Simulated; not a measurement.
# AlP (F-43m): heat capacity C_V against temperature, fitted and tested on a withheld row

The database entry behind the starting cell differs from later determinations by our own check (0.1 to 0.3 % short, probably kX units), so it need not match the best structure at ambient conditions.

System: AlP (F-43m), 1 Al and 1 P in the cell. Cell as run: a = 3.894, b = 3.894, c = 3.894 Å, angles 60.0, 60.0, 60.0°, 2 atoms. From the study “Lattice dynamics of AlP (F-43m)”.

Method: DFT PBE, scalar-relativistic, plane waves, PAW; PAW set soft_1. Settings shared by all rows: cutoff 420 eV, 12×12×12 k-mesh, 4×4×4 q-mesh, fixed occupations, PAW set soft 1. The program's warnings: phonon interpolation lacks quadrupole term. Without the field, the optical modes at Γ form one degenerate level at 426 cm⁻¹. With the macroscopic field of the longitudinal modes the top of the zone-centre spectrum lies at 482 cm⁻¹, against 426 cm⁻¹ without it. These are harmonic frequencies at zero temperature: anharmonic shifts, linewidths and thermal expansion are left out.

Harmonic thermodynamic functions per atom, from the density of states. Interpolated from a 4×4×4 q mesh.

Results; the value marked ? is withheld:

| temperature (K) | heat capacity C_V (J/mol-atom/K) |
| --- | --- |
| 0 | 0.00 |
| 50 | 2.84 |
| 100 | 8.54 |
| 200 | 17.01 |
| 300 | 20.74 |
| 400 | 22.41 |
| 500 | 23.27 |
| 600 | 23.76 |
| 700 | ? |
| 800 | 24.26 |
| 900 | 24.40 |
| 1000 | 24.50 |

Choose a law, fit it, and give the withheld heat capacity C_V (temperature = 700 K).

**Law.** At high temperature the harmonic heat capacity approaches 3R as C_V = 3R (1 − Θ²/20T² + b/T⁴), a parabola in 1/T², with Θ the second-moment Debye temperature. Only rows above 0.85 × 3R are used. In symbols, C_V = c0 + c1 w + c2 w², w = 10⁴/T², with heat capacity C_V in J/mol-atom/K.

**Fit.** Least squares on 6 rows gives c0 = 24.93, c1 = -43.6008 and c2 = 52.504.

| temperature (K) | w | computed | fit | computed − fit |
| --- | --- | --- | --- | --- |
| 400 | 0.0625 | 22.41 | 22.410 | 0.000 |
| 500 | 0.04 | 23.27 | 23.270 | 0.000 |
| 600 | 0.027778 | 23.76 | 23.759 | 0.001 |
| 800 | 0.015625 | 24.26 | 24.262 | -0.002 |
| 900 | 0.012346 | 24.40 | 24.400 | 0.000 |
| 1000 | 0.01 | 24.50 | 24.499 | 0.001 |

The intercept, 24.93, stands against 3R = 24.94 J/(mol K). From the linear term, Θ = √(−20 × 10⁴ c1 / c0) = 591 K.

**Prediction.** At temperature = 700 K, w = 0.020408, so the law predicts 24.062 J/mol-atom/K. The computed value is 24.06 J/mol-atom/K, within one unit of its last digit of the prediction. The row lies between fitted rows, so this is an interpolation. The miss is of the size of the rounding of the printed values.

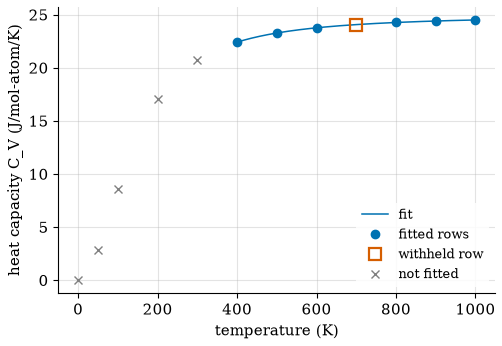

The rows, the fitted law and the withheld row.

The run (DFPT phonons, PBE, AlP, 2 atoms, k-mesh 12×12×12, cutoff 420 eV, q-mesh 4×4×4) took 67 s on 4 threads of Arm Neoverse V2, shared host.

[Hosts, paths, dates, database ids (printed as entryN), source tags and the programs' standing remarks are cut or masked in the printed files.]
